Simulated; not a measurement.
# MnAlGe (P4/nmm): equation of state

How stiff is MnAlGe (P4/nmm)? Energies and pressures are computed at volumes on both sides of the relaxed cell and fitted.

Program: an electronic-structure code. Level of theory: DFT PBE, scalar-relativistic, plane waves, PAW. These are calculated values, not measurements.

### 1 The structure to begin with

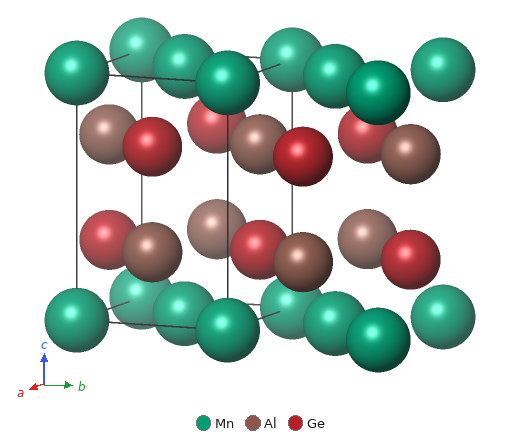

Start, viewed slightly off an axis; manganese teal, aluminium brown, germanium red. 1×2×1 cells are drawn. Atoms on the faces are drawn again on the opposite ones.

Coordinates:

```xyz
6
Lattice="3.8867 0.0000 0.0000 0.0000 3.8867 0.0000 0.0000 0.0000 5.9284" Properties=species:S:1:pos:R:3 pbc="T T T"
Mn    0.0000    0.0000    0.0000
Mn    1.9434    1.9434    0.0000
Al    1.9434    0.0000    4.1800
Al    0.0000    1.9434    1.7484
Ge    1.9434    0.0000    1.6501
Ge    0.0000    1.9434    4.2783
```

An earlier run at PBE left this cell at 14.927 Å³/atom and 0.01 GPa (10×10×8 mesh).

Volume factors to run: 0.980, 1.020, 0.960, 1.040.

### 2 Volume × 0.980

input.yaml reads:

```yaml
crystal:
  lattice:
    - [3.8606557247, 0.0, 0.0]
    - [0.0, 3.8606557247, 0.0]
    - [0.0, 0.0, 5.8886160514]
  atoms:
    - { symbol: Mn, position: [0.0, 0.0, 0.0], spin: 2.21 }
    - { symbol: Mn, position: [0.5, 0.5, 0.0], spin: 2.21 }
    - { symbol: Al, position: [0.5, 0.0, 0.7050747267] }
    - { symbol: Al, position: [0.0, 0.5, 0.2949252733] }
    - { symbol: Ge, position: [0.5, 0.0, 0.2783406198] }
    - { symbol: Ge, position: [0.0, 0.5, 0.7216593802] }
basis:
  ecutwfc: 420
  ecutrho_ratio: 4
kpoints:
  mp_grid: { grid: [10, 10, 8] }
hamiltonian:
  xc: pbe
scf:
  occupations: { method: gaussian, width: 0.05 }
output:
  forces: true
  stress: true
  eigenvalues: true
  populations: true
magnetization:
  spin_polarized: true
relax:
  f_tol: 0.01
  max_steps: 40
  cell: { stress_tol: 0.1, fix: [volume] }
```

On the command line:

```console
> dft run input.yaml --threads 2 --pin off --max-ram 5120MiB --backend cpu --events-out ev --progress --plain --runs-dir out
```

The log of the run:

```text
Warning: RAYON_NUM_THREADS=2 ignored (pool sized by the plan → 2); use --threads N
Engine: dft, x86_64-unknown-linux-gnu
Pseudopotentials: kind: paw
Pseudopotential: Mn, paw, valence charge 15, recommended cutoff 420 eV (normal), Mn.paw
Pseudopotential: Al, paw, valence charge 3, recommended cutoff 420 eV (normal), Al.paw
Pseudopotential: Ge, paw, valence charge 14, recommended cutoff 420 eV (normal), Ge.paw
Functional definition: PBE
  parameter kappa = 0.804
  parameter beta = 0.06672455060314922
  exchange = pbe_x(kappa = kappa, mu = beta*pi^2/3)
  correlation = pbe_c(beta = beta)
Crystal: 6 atoms, lattice volume = 87.768 Å³
Basis set: ecut = 420 eV, 1755 PW (Γ), exchange–correlation on 54×54×80 points (8 copies of the dense FFT grid, shifted against one another)
Bands: 42, of which v1, the nominal top of the filled ones, is band 32 counted from 1 (31 counted from 0)
Symmetry: 16 space group operations
Space group: P4/nmm (ITA 129), of the structure as read, at distance tolerance 4.4e-5 Å
Magnetic group: BNS 129.411 (UNI 1071), of the structure as read, at distance tolerance 4.4e-5 Å
k-points: 105 of 800
Non-local potential: Mn, projectors of the file, l = 0: 3, l = 1: 2, l = 2: 3, l = 3: 1
Non-local potential: Al, projectors of the file, l = 0: 2, l = 1: 2, l = 2: 1
Non-local potential: Ge, projectors of the file, l = 0: 2, l = 1: 2, l = 2: 3, l = 3: 1
PAW form: soft (Blöchl's): semilocal exchange-correlation on the pseudo side does not see the compensation charge
PAW one-centre angular grid: Mn, 590 points (default); XC on 64 Gauss nodes
PAW one-centre angular grid: Al, 110 points (default); XC on 64 Gauss nodes
PAW one-centre angular grid: Ge, 590 points (default); XC on 64 Gauss nodes
Initial density: superposition of atomic densities (chi_scale 0.1, normalization cell)
Starting moments: Σ|m| = 4.42 μB on 2 of 6 sites
Initial wavefunctions: pseudopotential atomic-orbital guess
Functional: x = pbe(κ = 0.804, μ = 0.2195149727645171), c = pbe(β = 0.06672455060314922)
SCF iter   1: F=—  HF=-17462.786805 eV  |F-HF|=—  |Δ(HF+E_count)|=         —  Δρ=3.25e-2 (↑3.25e-2 ↓2.72e-2)  dr2=2.77e0  dr2_m=1.72e-1  M=3.697 μB ∫|m|=4.301 μB  β_m=0.30  ethr=3.10e-3  ⟨swp⟩=6.6  Hψ=33352  notcnv=0  defer=13
Mixer restart at iter 1: flushing history
preconditioner: auto → Kerker (q_TF=auto, 2.588 Å⁻¹)  [metal: Δε(μ)=0.005 eV  Ē_g=15.378 eV  σ=0.050 eV  W_gap=0.06  n_scr=28 (ndim 8)  ℏωp=27.5 eV  f_vac=0.000  D(μ)=3.05/eV (n_scr^D=20)]
spin=Collinear: Kerker preconditioning applied to the charge; magnetization (m = ρ↑ − ρ↓) channel mixes plain (no charge-response kernel on spin).
SCF iter   2: F=—  HF=-17462.291782 eV  |F-HF|=—  |Δ(HF+E_count)|=   4.95e-1  Δρ=1.89e-2 (↑1.77e-2 ↓1.89e-2)  dr2=2.43e0  dr2_m=8.40e-2  M=3.731 μB ∫|m|=4.340 μB  β_m=0.41  ethr=3.10e-3  ⟨swp⟩=2.0  Hψ=12534  notcnv=0  defer=771
SCF iter   3: F=—  HF=-17463.132286 eV  |F-HF|=—  |Δ(HF+E_count)|=   8.41e-1  Δρ=1.70e-2 (↑1.49e-2 ↓1.70e-2)  dr2=2.52e0  dr2_m=3.92e-2  M=3.717 μB ∫|m|=4.301 μB  β_m=0.36  ethr=3.10e-3  ⟨swp⟩=2.0  Hψ=10086  notcnv=0  defer=781
SCF iter   4: F=—  HF=-17463.939045 eV  |F-HF|=—  |Δ(HF+E_count)|=   8.07e-1  Δρ=9.12e-3 (↑8.26e-3 ↓9.12e-3)  dr2=9.28e-1  dr2_m=1.38e-2  M=3.671 μB ∫|m|=4.177 μB  β_m=0.65  ethr=3.10e-3  ⟨swp⟩=2.5  Hψ=11866  notcnv=0  defer=772
SCF iter   5: F=—  HF=-17463.616991 eV  |F-HF|=—  |Δ(HF+E_count)|=   3.22e-1  Δρ=9.22e-3 (↑9.22e-3 ↓8.61e-3)  dr2=2.58e-1  dr2_m=1.44e-3  M=3.678 μB ∫|m|=4.080 μB  β_m=0.82  ethr=1.45e-3  ⟨swp⟩=3.0  Hψ=14336  notcnv=0  defer=699
SCF iter   6: F=—  HF=-17463.810387 eV  |F-HF|=—  |Δ(HF+E_count)|=         —  Δρ=6.24e-3 (↑3.09e-3 ↓6.24e-3)  dr2=8.07e-2  dr2_m=2.51e-3  M=3.763 μB ∫|m|=4.185 μB  β_m=0.82  ethr=4.03e-4  ⟨swp⟩=2.7  Hψ=13928  notcnv=0  defer=702
Mixer restart at iter 6: flushing history
SCF iter   7: F=—  HF=-17463.842450 eV  |F-HF|=—  |Δ(HF+E_count)|=   3.21e-2  Δρ=8.89e-3 (↑8.89e-3 ↓2.42e-3)  dr2=3.00e-2  dr2_m=2.11e-2  M=3.892 μB ∫|m|=4.331 μB  β_m=0.69  ethr=1.26e-4  ⟨swp⟩=2.9  Hψ=17583  notcnv=0  defer=703
SCF iter   8: F=—  HF=-17463.824844 eV  |F-HF|=—  |Δ(HF+E_count)|=   1.76e-2  Δρ=2.27e-3 (↑8.79e-4 ↓2.27e-3)  dr2=8.02e-3  dr2_m=1.71e-3  M=3.850 μB ∫|m|=4.288 μB  β_m=0.85  ethr=4.68e-5  ⟨swp⟩=2.1  Hψ=17800  notcnv=0  defer=699
[... 6 lines left out ...]
SCF iter  14: F=—  HF=-17463.823999 eV  |F-HF|=—  |Δ(HF+E_count)|=   7.21e-8  Δρ=1.02e-5 (↑1.02e-5 ↓8.26e-6)  dr2=1.59e-8  dr2_m=6.54e-8  M=3.873 μB ∫|m|=4.320 μB  β_m=0.95  ethr=6.04e-10  ⟨swp⟩=2.7  Hψ=14583  notcnv=0  defer=699
SCF iter  15: F=-17463.823999 eV  HF=-17463.823999 eV  |F-HF|=8.99e-9  |Δ(HF+E_count)|=   1.44e-9  Δρ=5.21e-6 (↑5.21e-6 ↓1.98e-6)  dr2=1.18e-8  dr2_m=7.58e-9  M=3.873 μB ∫|m|=4.320 μB  ethr=2.49e-11  ⟨swp⟩=8.4  Hψ=35576  notcnv=0
SCF 1 converged in 15 iterations: F = -17463.823999 eV  dr2 = 1.18e-8
relax step   1: F+E_penalty+E_count = -17463.82399890 eV  Δ(F+E_penalty+E_count) = +0.000e0 eV  max|allowed force component| = 2.070e-3 eV/Å  Δτ_max = 0.0000 Å  P = +2.474 GPa  Ω = 87.768 Å³  fix = [volume]  reactions: volume +2.474 GPa  (15 SCF iters, dr2 threshold 1.00e-7 eV, accepted)
Initial density: handed on by an earlier stage of this run
Starting moments: Σ|m| = 4.42 μB on 2 of 6 sites; this step starts from the density that it was given
Initial wavefunctions: pseudopotential atomic-orbital guess (no wavefunctions were taken with the density)
iter 1 solved again at ethr=5.45e-8 eV; its pass at ethr=3.10e-3 eV (dr2=3.49e-5 eV) is discarded
SCF iter   1: F=—  HF=-17463.824001 eV  |F-HF|=—  |Δ(HF+E_count)|=         —  Δρ=8.98e-6 (↑8.98e-6 ↓4.57e-6)  dr2=1.67e-8  dr2_m=3.39e-8  M=3.873 μB ∫|m|=4.320 μB  β_m=0.65  ethr=5.45e-8  ⟨swp⟩=3.0  Hψ=58531  notcnv=0
preconditioner: auto → Kerker (q_TF=auto, 2.318 Å⁻¹)  [metal: Δε(μ)=0.015 eV  Ē_g=15.478 eV  σ=0.050 eV  W_gap=0.16  n_scr=20 (ndim 8)  ℏωp=27.5 eV  f_vac=0.000  D(μ)=3.70/eV (n_scr^D=36)]
spin=Collinear: Kerker preconditioning applied to the charge; magnetization (m = ρ↑ − ρ↓) channel mixes plain (no charge-response kernel on spin).
SCF iter   2: F=—  HF=-17463.823999 eV  |F-HF|=—  |Δ(HF+E_count)|=   1.73e-6  Δρ=2.75e-6 (↑5.97e-7 ↓2.75e-6)  dr2=8.14e-9  dr2_m=1.85e-9  M=3.873 μB ∫|m|=4.320 μB  β_m=0.51  ethr=2.61e-11  ⟨swp⟩=2.3  Hψ=15797  notcnv=0
SCF iter   3: F=—  HF=-17463.823999 eV  |F-HF|=—  |Δ(HF+E_count)|=  1.67e-10  Δρ=2.78e-6 (↑2.78e-6 ↓2.17e-6)  dr2=2.16e-9  dr2_m=4.68e-9  M=3.873 μB ∫|m|=4.320 μB  β_m=0.75  ethr=1.27e-11  ⟨swp⟩=2.0  Hψ=15106  notcnv=0
SCF iter   4: F=—  HF=-17463.823999 eV  |F-HF|=—  |Δ(HF+E_count)|=  9.35e-10  Δρ=1.91e-7 (↑1.89e-7 ↓1.91e-7)  dr2=1.86e-10  dr2_m=7.13e-12  M=3.873 μB ∫|m|=4.320 μB  β_m=0.88  ethr=3.37e-12  ⟨swp⟩=2.1  Hψ=13903  notcnv=0
SCF iter   5: F=—  HF=-17463.823999 eV  |F-HF|=—  |Δ(HF+E_count)|=  6.55e-11  Δρ=1.16e-7 (↑8.46e-8 ↓1.16e-7)  dr2=3.77e-11  dr2_m=9.35e-13  M=3.873 μB ∫|m|=4.320 μB  β_m=0.79  ethr=1.00e-12  ⟨swp⟩=2.0  Hψ=10476  notcnv=0
SCF iter   6: F=—  HF=-17463.823999 eV  |F-HF|=—  |Δ(HF+E_count)|=  6.55e-11  Δρ=2.71e-7 (↑2.52e-7 ↓2.71e-7)  dr2=3.32e-10  dr2_m=3.69e-13  M=3.873 μB ∫|m|=4.320 μB  β_m=0.83  ethr=1.00e-12  ⟨swp⟩=1.0  Hψ=8820  notcnv=0
SCF iter   7: F=-17463.823999 eV  HF=-17463.823999 eV  |F-HF|=1.20e-10  |Δ(HF+E_count)|=  2.18e-11  Δρ=1.60e-7 (↑1.57e-7 ↓1.60e-7)  dr2=1.26e-10  dr2_m=1.21e-13  M=3.873 μB ∫|m|=4.320 μB  ethr=1.00e-12  ⟨swp⟩=2.1  Hψ=23564  notcnv=0
SCF 2 converged in 7 iterations: F = -17463.823999 eV  dr2 = 1.26e-10
relax step   2: F+E_penalty+E_count = -17463.82399891 eV  Δ(F+E_penalty+E_count) = -8.553e-9 eV  max|allowed force component| = 2.017e-3 eV/Å  Δτ_max = 0.0000 Å  P = +2.474 GPa  Ω = 87.768 Å³  fix = [volume]  reactions: volume +2.474 GPa  stress off target by 6.83e-3 GPa on what of the cell is left free  SCF on the basis re-selected at this cell (its energy is not comparable with the rows above)  (7 SCF iters)
basis re-selected at this cell: Δ(F+E_penalty+E_count) = -8.553e-9 eV, ΔP = +0.000 GPa vs the last step (what re-selecting the basis moved, of the pressure what is left beyond the Pulay correction that the steps carried, after the strain that the cell walked since its last selection, with what the two solves' SCF thresholds leave and, on support functions, any second-order correction that the steps lacked; it is no measure of the basis error at this ecutwfc). This SCF's stress stands 6.83e-3 GPa from its target on what of the cell is left free (relax.cell.stress_tol is 1.00e-1 GPa) and its largest allowed force component is 2.02e-3 eV/Å (relax.f_tol is 1.00e-2 eV/Å): within both
SCF converged after 7 iterations
Magnetization: 3.8731 μB (33.9365 up, 30.0635 down)
Absolute magnetization: 4.3242 μB (∫|ρ↑−ρ↓|, with the PAW one-centre terms)
Spin contamination: 0.1271 ħ² per cell (⟨S²⟩ above its minimum at these occupations)
Per-site moments (μB) at R_I (Å): [(1.931770878268698, 1.0445800949127624), (1.931770878268698, 1.0445800949127624), (-0.020178497592900375, 1.0365602410231134), (-0.02017849759290046, 1.036560241023113), (-0.04673675469942049, 1.0365602410231134), (-0.046736754699420034, 1.036560241023113)]
Free energy (F): -17463.823999 eV
Harris-Foulkes:  -17463.823999 eV  (|F-HF|=1.20e-10)
Internal energy: -17463.819376 eV  (E = F + TS)
E sigma→0 (E₀):  -17463.821688 eV
Entropy (-TS):   -0.004623 eV (-0.770 meV/atom)
Fermi energy:    13.033575 eV
--- Per-component energies (eV) ---
  E_band       = -665.731766
  E_kinetic    = 890.508170
  E_local      = -10027.590585  (includes V_loc(G=0)·N_el)
  E_nonlocal   = 1342.412750
  E_hartree    = 4425.089967
  E_xc         = -462.835273
  E_vxc        = -484.896262  (∫ρ·V_xc dr)
  E_paw        = -7577.752708  (= ΣΔE_a)
  E_vpaw       = -1236.345341  (= ΣTr[D̂ρ^β])
  E_aug_tail   = 0.000577  (compensation charges beyond the density's cutoff)
  E_ewald      = -6053.652274
  E_smearing   = -0.004623  (= −TS)
  E_closure    = -0.000000  (closes the sum)
  Σ components = -17463.823999   (vs F -17463.823999, Δ=0.00e0)
--- Forces (eV/Å), atoms counted from 1 ---
  atom   1  Mn     0.00000000     0.00000000     0.00000000
  atom   2  Mn     0.00000000     0.00000000     0.00000000
  atom   3  Al     0.00000000     0.00000000     0.00201722
  atom   4  Al     0.00000000     0.00000000    -0.00201722
  atom   5  Ge     0.00000000     0.00000000     0.00069659
  atom   6  Ge     0.00000000     0.00000000    -0.00069659
  max |Σ_I F_I| component: 1.08e-19 eV/Å
--- Stress (GPa, compression-positive) ---
        2.471009       0.000000       0.000000
        0.000000       2.471009       0.000000
        0.000000       0.000000       2.481253
  P = ⅓ Tr σ = 2.4744 GPa (24.744 kbar)
--- Band table (eV; the first three rows and the last of 210) ---
  k-point 0 ↑: bands = ["-67.2160", "-67.1847", "-36.0775", "-36.0775", "-35.9381", "-35.9381", "-35.9244", "-35.8902", "-11.5971", "-11.5914", "-11.5909", "-11.5867", "-11.5538", "-11.5538", "-11.5468", "-11.5468", "-11.5463", "-11.5402", "0.6014", "3.4860", "6.2379", "7.6072", "9.0696", "9.0696", "10.0154", "10.2671", "10.2671", "10.9814", "11.1599", "11.2898", "11.5517", "11.5517", "12.0431", "13.4285", "13.8822", "15.6665", "15.6665", "16.1050", "16.8765", "16.9025", "17.0128", "17.0128"]
  k-point 1 ↑: bands = ["-67.2160", "-67.1847", "-36.0775", "-36.0775", "-35.9381", "-35.9381", "-35.9244", "-35.8902", "-11.5969", "-11.5913", "-11.5911", "-11.5869", "-11.5539", "-11.5539", "-11.5468", "-11.5468", "-11.5462", "-11.5402", "0.6654", "3.2405", "6.4866", "7.6842", "9.0022", "9.0022", "10.0157", "10.4060", "10.4060", "10.9376", "11.1443", "11.1828", "11.5544", "11.5544", "12.0431", "13.4285", "14.1311", "15.1374", "15.1374", "15.8598", "16.6062", "17.0907", "17.6304", "17.6304"]
  k-point 2 ↑: bands = ["-67.2160", "-67.1847", "-36.0775", "-36.0775", "-35.9381", "-35.9381", "-35.9244", "-35.8902", "-11.5962", "-11.5918", "-11.5909", "-11.5872", "-11.5540", "-11.5540", "-11.5466", "-11.5466", "-11.5459", "-11.5404", "0.8559", "2.7107", "6.9368", "7.9630", "8.8742", "8.8742", "10.0166", "10.7223", "10.7295", "10.7295", "10.9507", "11.2406", "11.5683", "11.5683", "12.0430", "13.4285", "14.3430", "14.3430", "14.6891", "15.4579", "15.8267", "17.3525", "17.5346", "18.6890"]
  k-point 104 ↓: bands = ["-65.0792", "-65.0792", "-34.0175", "-34.0175", "-33.8517", "-33.8517", "-33.8281", "-33.8281", "-11.6121", "-11.6121", "-11.5879", "-11.5879", "-11.5638", "-11.5638", "-11.5581", "-11.5581", "-11.5483", "-11.5483", "4.0480", "4.0480", "7.6026", "7.6026", "7.6235", "7.6235", "7.8227", "7.8227", "10.7947", "10.7947", "11.6588", "11.6588", "13.4215", "13.4215", "13.8864", "13.8864", "15.0136", "15.0136", "15.9278", "15.9278", "17.4430", "17.4430", "18.1419", "18.1419"]
--- Relaxed structure (1 steps of the walk, 1 accepted, 1 SCFs on fresh bases) ---
  F+E_penalty+E_count = -17463.82399891 eV   max|allowed force component| = 2.017e-3 eV/Å   (the final SCF, on the basis selected at the relaxed cell)
  cell:  # Å, volume = 87.7678 Å³
    - [3.8606557247, 0.0, 0.0]
    - [0.0, 3.8606557247, 0.0]
    - [0.0, 0.0, 5.8886160514]
  atoms:
    - { symbol: Mn, position: [0.0, 0.0, 0.0] }
    - { symbol: Mn, position: [0.5, 0.5, 0.0] }
    - { symbol: Al, position: [0.5, 0.0, 0.7050747267] }
    - { symbol: Al, position: [0.0, 0.5, 0.29492527329999996] }
    - { symbol: Ge, position: [0.5, 0.0, 0.2783406198] }
    - { symbol: Ge, position: [0.0, 0.5, 0.7216593801999999] }
--- Löwdin populations: 6 sites ---
  site symbol       q [e]    m [muB]
     0     Mn     14.5486     2.0553
     1     Mn     14.5486     2.0553
     2     Al      2.9559    -0.0410
     3     Al      2.9559    -0.0410
     4     Ge     14.3077    -0.0867
     5     Ge     14.3077    -0.0867
  spilling = 0.005868 (of n_electrons = 64.000000)
```

Wall time 37 s (2 threads of Intel Xeon 6975P-C (Granite Rapids), shared host); peak memory 0.85 GiB.

Relaxation path:

```csv
step,energy from step 1 (meV/atom),largest force component (eV/Å),pressure (GPa),volume (Å³/atom)
1,0.0,0.002,2.47,14.628
2,0.0,0.002,2.47,14.628
```

Step 1 is the start. Step 2 repeats the geometry before it on a plane-wave basis chosen anew for the final cell, which leaves the energy as it was.

This gives: volume 14.628 Å³/atom, pressure 2.47 GPa, a metal on this mesh, moments in the atoms' spheres Mn 1.93 μB.

(Continued in part 2 of 4.)
